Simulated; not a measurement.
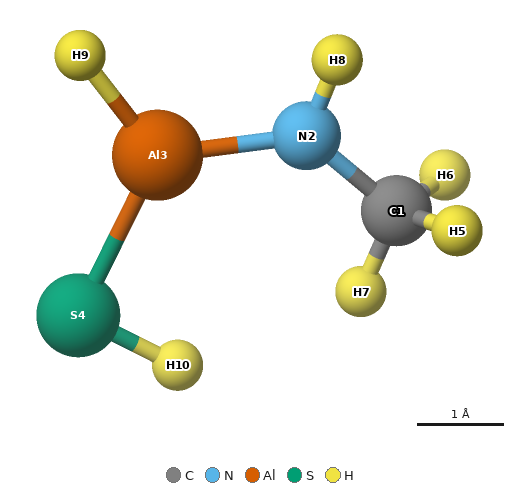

Fig. 1: The input geometry (ball-and-stick view, seen at a tilt; atoms are numbered from 1 in the order of the input). Sticks mark near contacts.

## Run report: CH6AlNS, molecular dynamics (part 1 of 2)

- system: CH6AlNS, SMILES C[NH][AlH][SH]
- method: RKS PBE/def2-SVP

The geometry comes from this level: PBE0-D4/def2-TZVP. Figures and captions count atoms from 1; the log counts them from 0 in places.

**The input**
```yaml
crystal:
  periodic: [false, false, false]
  atoms:
    - {symbol: C, position_ang: [-0.906994, 1.038946, 0.087443]}
    - {symbol: N, position_ang: [0.247205, 0.419574, 0.698496]}
    - {symbol: Al, position_ang: [1.180954, -1.007911, 0.243002]}
    - {symbol: S, position_ang: [0.667949, -2.182696, -1.531416]}
    - {symbol: H, position_ang: [-0.704613, 2.064253, -0.243822]}
    - {symbol: H, position_ang: [-1.769770, 1.069575, 0.763023]}
    - {symbol: H, position_ang: [-1.215387, 0.474352, -0.795523]}
    - {symbol: H, position_ang: [0.544365, 0.917131, 1.525685]}
    - {symbol: H, position_ang: [2.407520, -1.445776, 1.130415]}
    - {symbol: H, position_ang: [-0.368128, -1.398449, -1.874302]}
basis:
  gaussian: {orbitals: def2-SVP}
hamiltonian: {xc: {name: PBE}}
md: {timestep: 0.5 fs, n_steps: 20, ensemble: nve, temperature: 500, initial_velocities: maxwell_boltzmann, seed: 374}
```

Run as:
```bash
dft run in.yaml --threads 2 --pin off --events-out ev --progress --plain --max-ram 4352MiB
```

**The program's output**
```
Functional definition: PBE
  name "PBE"
  cite "Perdew, Burke & Ernzerhof, Phys. Rev. Lett. 77, 3865 (1996) doi:10.1103/PhysRevLett.77.3865"
  parent pbe
  parameter kappa = 0.804
  parameter beta = 0.06672455060314922
  exchange = pbe_x(kappa = kappa, mu = beta*pi^2/3)
  correlation = pbe_c(beta = beta)
1076 factors; their error is unknown
mean field evaluation 1: about -20029.2970 eV, gradient 6.6e1 eV
mean field evaluation 2: about -19977.7312 eV, gradient 1.4e2 eV
mean field evaluation 4: about -20039.1752 eV, gradient 1.2e1 eV
mean field evaluation 8: about -20039.5810 eV, gradient 2.0e-1 eV
mean field evaluation 16: about -20039.5202 eV, gradient 2.8e-4 eV
mean field -20039.52018643 eV, -736.4387835766 hartree, gradient 1.6e-5 eV, S^2 0.000000; 0 other end points of the search recorded, 0 dependent functions left out
the calculation of the forces begins
reference -20039.52022353 eV, -736.4387849400 hartree; 24, 24 occupied and 70, 70 virtual orbitals, 1076 factors
md step     0: t =     0.00 fs  T =   500.0 K  F+E_penalty+E_count = -20039.52018643 eV  E_kin = 0.517040 eV  conserved = -20039.00314643 eV  (28 SCF iters)
these checks for a lower state are left out or cut short: starts, cluster_reference, orbital_swaps, neighbouring_geometries, increment
1076 factors; their error is unknown
mean field -20039.47001122 eV, -736.4369396719 hartree, gradient 1.5e-5 eV, S^2 0.000000; 0 other end points of the search recorded, 0 dependent functions left out
[... from here on the field's lines of each further geometry are left out, up to the last ...]
md step     1: t =     0.50 fs  T =   452.6 K  F+E_penalty+E_count = -20039.47001122 eV  E_kin = 0.467986 eV  conserved = -20039.00202474 eV  (29 SCF iters)
md step     2: t =     1.00 fs  T =   370.5 K  F+E_penalty+E_count = -20039.38310849 eV  E_kin = 0.383166 eV  conserved = -20038.99994260 eV  (29 SCF iters)
md step     3: t =     1.50 fs  T =   284.1 K  F+E_penalty+E_count = -20039.29166560 eV  E_kin = 0.293823 eV  conserved = -20038.99784309 eV  (29 SCF iters)
md step     4: t =     2.00 fs  T =   223.6 K  F+E_penalty+E_count = -20039.22794568 eV  E_kin = 0.231253 eV  conserved = -20038.99669227 eV  (30 SCF iters)
md step     5: t =     2.50 fs  T =   205.9 K  F+E_penalty+E_count = -20039.20976008 eV  E_kin = 0.212880 eV  conserved = -20038.99687989 eV  (29 SCF iters)
md step     6: t =     3.00 fs  T =   228.7 K  F+E_penalty+E_count = -20039.23448959 eV  E_kin = 0.236455 eV  conserved = -20038.99803436 eV  (30 SCF iters)
md step     7: t =     3.50 fs  T =   275.6 K  F+E_penalty+E_count = -20039.28435444 eV  E_kin = 0.284947 eV  conserved = -20038.99940777 eV  (30 SCF iters)
md step     8: t =     4.00 fs  T =   326.0 K  F+E_penalty+E_count = -20039.33752855 eV  E_kin = 0.337125 eV  conserved = -20039.00040378 eV  (30 SCF iters)
md step     9: t =     4.50 fs  T =   364.2 K  F+E_penalty+E_count = -20039.37740216 eV  E_kin = 0.376583 eV  conserved = -20039.00081919 eV  (30 SCF iters)
md step    10: t =     5.00 fs  T =   382.4 K  F+E_penalty+E_count = -20039.39615318 eV  E_kin = 0.395385 eV  conserved = -20039.00076832 eV  (29 SCF iters)
md step    11: t =     5.50 fs  T =   380.0 K  F+E_penalty+E_count = -20039.39345111 eV  E_kin = 0.392968 eV  conserved = -20039.00048294 eV  (29 SCF iters)
md step    12: t =     6.00 fs  T =   360.7 K  F+E_penalty+E_count = -20039.37317914 eV  E_kin = 0.373038 eV  conserved = -20039.00014113 eV  (29 SCF iters)
md step    13: t =     6.50 fs  T =   329.7 K  F+E_penalty+E_count = -20039.34076183 eV  E_kin = 0.340975 eV  conserved = -20038.99978722 eV  (30 SCF iters)
md step    14: t =     7.00 fs  T =   293.0 K  F+E_penalty+E_count = -20039.30235590 eV  E_kin = 0.303001 eV  conserved = -20038.99935451 eV  (30 SCF iters)
md step    15: t =     7.50 fs  T =   258.0 K  F+E_penalty+E_count = -20039.26557595 eV  E_kin = 0.266790 eV  conserved = -20038.99878637 eV  (31 SCF iters)
md step    16: t =     8.00 fs  T =   233.8 K  F+E_penalty+E_count = -20039.23994207 eV  E_kin = 0.241738 eV  conserved = -20038.99820436 eV  (31 SCF iters)
md step    17: t =     8.50 fs  T =   229.0 K  F+E_penalty+E_count = -20039.23473954 eV  E_kin = 0.236792 eV  conserved = -20038.99794770 eV  (31 SCF iters)
md step    18: t =     9.00 fs  T =   247.2 K  F+E_penalty+E_count = -20039.25397149 eV  E_kin = 0.255643 eV  conserved = -20038.99832857 eV  (29 SCF iters)
md step    19: t =     9.50 fs  T =   283.1 K  F+E_penalty+E_count = -20039.29202618 eV  E_kin = 0.292763 eV  conserved = -20038.99926307 eV  (30 SCF iters)
the calculation of the forces begins
reference -20039.33514604 eV, -736.4319834677 hartree; 24, 24 occupied and 70, 70 virtual orbitals, 1076 factors
1076 factors; their error is unknown
mean field evaluation 192: about -20039.3351 eV, gradient 4.6e-2 eV
mean field -20039.33510850 eV, -736.4319820881 hartree, gradient 2.2e-5 eV, S^2 0.000000; 1 other end points of the search recorded, 0 dependent functions left out
the calculation of the forces begins
reference -20039.33514604 eV, -736.4319834677 hartree; 24, 24 occupied and 70, 70 virtual orbitals, 1076 factors
md step    20: t =    10.00 fs  T =   323.8 K  F+E_penalty+E_count = -20039.33510850 eV  E_kin = 0.334873 eV  conserved = -20039.00023570 eV  (29 SCF iters)
```

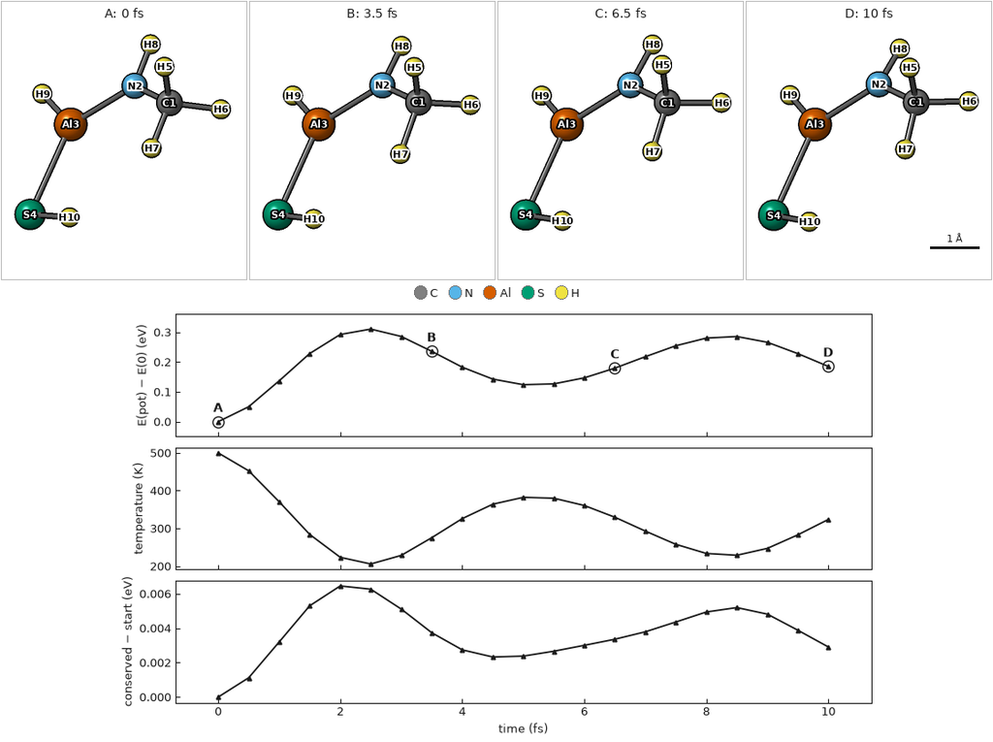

Fig. 2: Frames of the molecular dynamics (ball-and-stick, seen at a tilt) above the curves, on which the letters mark them. The trajectory kept here has 21 frames over 10 fs. The temperature starts at 500 K, ranges from 206 to 500 K and averages 302 K over the second half. The potential energy ends 0.185 eV above its first value. The conserved quantity stays within 0.0065 eV. After an unweighted best fit of the last frame on the first, the root-mean-square displacement is 0.13 Å, and H10 has moved furthest (0.21 Å).

```
Total energy: -20039.33514604 eV, -736.4319834677 hartree
Atom 0 at    -0.938138     1.067036     0.110200 Å, force     1.061666     1.900165     1.589239 eV/Å
Atom 1 at     0.260407     0.458851     0.688340 Å, force    -0.537654    -0.544651    -1.143447 eV/Å
Atom 2 at     1.185612    -1.015534     0.246404 Å, force     0.184407    -0.021188     0.340256 eV/Å
Atom 3 at     0.678974    -2.203608    -1.544162 Å, force    -1.058695     0.711757    -0.710315 eV/Å
Atom 4 at    -0.754782     2.117207    -0.315604 Å, force    -0.093276    -0.885520     0.170679 eV/Å
Atom 5 at    -1.732100     1.202962     0.882380 Å, force     0.018529    -0.056184    -0.064172 eV/Å
Atom 6 at    -1.345152     0.445371    -0.634233 Å, force    -0.781768    -1.098057    -1.654757 eV/Å
Atom 7 at     0.445022     0.829137     1.594942 Å, force     0.406933     0.598747     1.147555 eV/Å
Atom 8 at     2.377031    -1.532946     1.247999 Å, force    -0.408515     0.186522    -0.412565 eV/Å
Atom 9 at    -0.383751    -1.391980    -2.085707 Å, force     1.208374    -0.791591     0.737527 eV/Å
Dipole moment:    -0.282161     0.404559     0.161370 e Å
```

**Trajectory as extended XYZ (Å, eV, eV/Å), 21 frames, from step=0 to step=20**
```
10
Properties=species:S:1:pos:R:3:forces:R:3 step=0 time_fs=0.0 energy=-20039.52019 temperature=500.0
C    -0.9070    1.0389    0.0874    0.3309  -0.1482   0.2055
N     0.2472    0.4196    0.6985   -0.2683   0.0036  -0.2829
Al    1.1810   -1.0079    0.2430    0.2740  -0.3160  -0.0275
S     0.6679   -2.1827   -1.5314    0.3278  -0.4459  -0.0938
H    -0.7046    2.0643   -0.2438    0.0471   0.5633  -0.1897
H    -1.7698    1.0696    0.7630   -0.4964   0.0536   0.3236
H    -1.2154    0.4744   -0.7955   -0.1929  -0.2693  -0.4722
H     0.5444    0.9171    1.5257    0.2185   0.3283   0.5694
H     2.4075   -1.4458    1.1304    0.1543  -0.0539   0.1126
H    -0.3681   -1.3984   -1.8743   -0.3950   0.2846  -0.1449
10
Properties=species:S:1:pos:R:3:forces:R:3 step=1 time_fs=0.5 energy=-20039.47001 temperature=452.6
C    -0.9084    1.0429    0.0894    0.2312  -1.1439  -0.3216
N     0.2487    0.4213    0.6983   -0.5109  -0.3368  -0.9017
Al    1.1814   -1.0082    0.2434    0.1205  -0.2523  -0.1258
S     0.6679   -2.1832   -1.5321    0.7614  -0.7625   0.0651
H    -0.7108    2.0531   -0.2358    0.1819   1.0853  -0.4357
H    -1.7603    1.0802    0.7674   -0.6932   0.0072   0.4602
H    -1.2252    0.4530   -0.8043   -0.0081   0.2014   0.1441
H     0.5320    0.9064    1.5189    0.4564   0.6921   1.2036
H     2.3949   -1.4459    1.1285    0.2813  -0.1011   0.2017
H    -0.3514   -1.4122   -1.8794   -0.8204   0.6108  -0.2899
10
Properties=species:S:1:pos:R:3:forces:R:3 step=2 time_fs=1.0 energy=-20039.38311 temperature=370.5
C    -0.9098    1.0466    0.0913    0.1225  -2.0334  -0.7176
N     0.2500    0.4230    0.6980   -0.7072  -0.6050  -1.4236
Al    1.1818   -1.0086    0.2439   -0.0272  -0.1897  -0.2218
S     0.6680   -2.1838   -1.5328    1.1708  -1.0612   0.2233
H    -0.7165    2.0445   -0.2288    0.3032   1.5537  -0.6637
H    -1.7524    1.0908    0.7728   -0.8356  -0.0383   0.5565
H    -1.2350    0.4321   -0.8127    0.1486   0.6200   0.6573
H     0.5208    0.8973    1.5150    0.6427   0.9829   1.7353
H     2.3829   -1.4462    1.1271    0.4028  -0.1473   0.2883
H    -0.3366   -1.4245   -1.8852   -1.2207   0.9184  -0.4340
10
Properties=species:S:1:pos:R:3:forces:R:3 step=3 time_fs=1.5 energy=-20039.29167 temperature=284.1
C    -0.9111    1.0499    0.0931    0.0096  -2.7179  -0.9810
N     0.2513    0.4247    0.6974   -0.8235  -0.7389  -1.7321
Al    1.1823   -1.0090    0.2443   -0.1625  -0.1310  -0.3108
S     0.6681   -2.1844   -1.5335    1.5071  -1.3057   0.3624
H    -0.7214    2.0396   -0.2234    0.3938   1.8904  -0.8449
H    -1.7466    1.1014    0.7796   -0.9063  -0.0815   0.5974
H    -1.2445    0.4126   -0.8195    0.2713   0.9669   1.0519
H     0.5110    0.8905    1.5152    0.7441   1.1375   2.0477
H     2.3719   -1.4469    1.1264    0.5133  -0.1903   0.3681
H    -0.3248   -1.4347   -1.8921   -1.5469   1.1706  -0.5588
10
Properties=species:S:1:pos:R:3:forces:R:3 step=4 time_fs=2.0 energy=-20039.22795 temperature=223.6
C    -0.9124    1.0527    0.0946   -0.1030  -3.1228  -1.1327
N     0.2523    0.4261    0.6965   -0.8430  -0.7020  -1.7460
Al    1.1827   -1.0093    0.2446   -0.2792  -0.0790  -0.3878
S     0.6684   -2.1852   -1.5342    1.7223  -1.4602   0.4618
H    -0.7255    2.0392   -0.2201    0.4391   2.0271  -0.9539
H    -1.7429    1.1117    0.7878   -0.8970  -0.1218   0.5745
H    -1.2533    0.3955   -0.8239    0.3603   1.2366   1.3320
H     0.5031    0.8865    1.5203    0.7448   1.1185   2.0599
H     2.3621   -1.4480    1.1265    0.6068  -0.2278   0.4365
H    -0.3166   -1.4420   -1.9003   -1.7510   1.3315  -0.6442
10
Properties=species:S:1:pos:R:3:forces:R:3 step=5 time_fs=2.5 energy=-20039.20976 temperature=205.9
C    -0.9138    1.0549    0.0960   -0.2098  -3.2156  -1.1987
N     0.2533    0.4275    0.6954   -0.7747  -0.5020  -1.4588
Al    1.1831   -1.0097    0.2450   -0.3719  -0.0359  -0.4483
S     0.6688   -2.1860   -1.5348    1.7824  -1.4995   0.5046
H    -0.7285    2.0437   -0.2190    0.4326   1.9300  -0.9772
H    -1.7414    1.1218    0.7974   -0.8106  -0.1589   0.4880
H    -1.2613    0.3814   -0.8250    0.4186   1.4307   1.5091
H     0.4969    0.8852    1.5304    0.6547   0.9329   1.7656
H     2.3538   -1.4497    1.1277    0.6779  -0.2574   0.4893
H    -0.3127   -1.4461   -1.9100   -1.7993   1.3757  -0.6735
```

Timing: the run behind this (10 atoms in its input) took 58 s (wall time) on 2 threads of Arm Neoverse N1. The host was shared, and the program was a development build.
